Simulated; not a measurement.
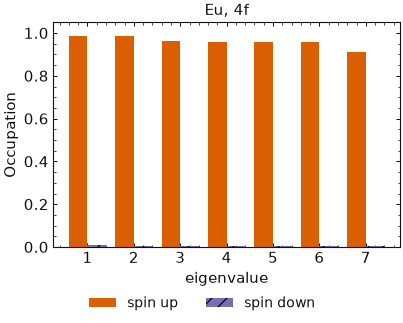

Eigenvalues of the local occupation matrix of the f shell (Löwdin-orthogonalised atomic projectors).

Structure: EuSi3Rh, space group I4mm (No. 107), 5 atoms in the cell; a = 5.79 Å, b = 5.79 Å, c = 5.79 Å, α = 137.20°, β = 137.20°, γ = 62.13°.

Level of theory: DFT r2SCAN, scalar-relativistic, plane waves, PAW, spin-polarised, 6×6×6 k mesh, 500 eV cutoff.

### What configuration do these occupations show?

Counting eigenvalues over 0.6 as filled, Eu has 7 filled f states (f⁷), 7 up and 0 down; the eigenvalues sum to 6.8.

The run may have settled in a state above the lowest, so this need not be the ground state. The k mesh is coarse for this system. Spin-orbit coupling is left out, which matters for Eu. Open shells can settle in several states, and this one need not be the lowest.

Run time: the r2SCAN single point behind this (5 atoms in its input) took 15 s on 8 threads of Arm Neoverse V2, with a peak memory of 0.91 GiB. The host was shared, so the time is rough. The program was a development build.
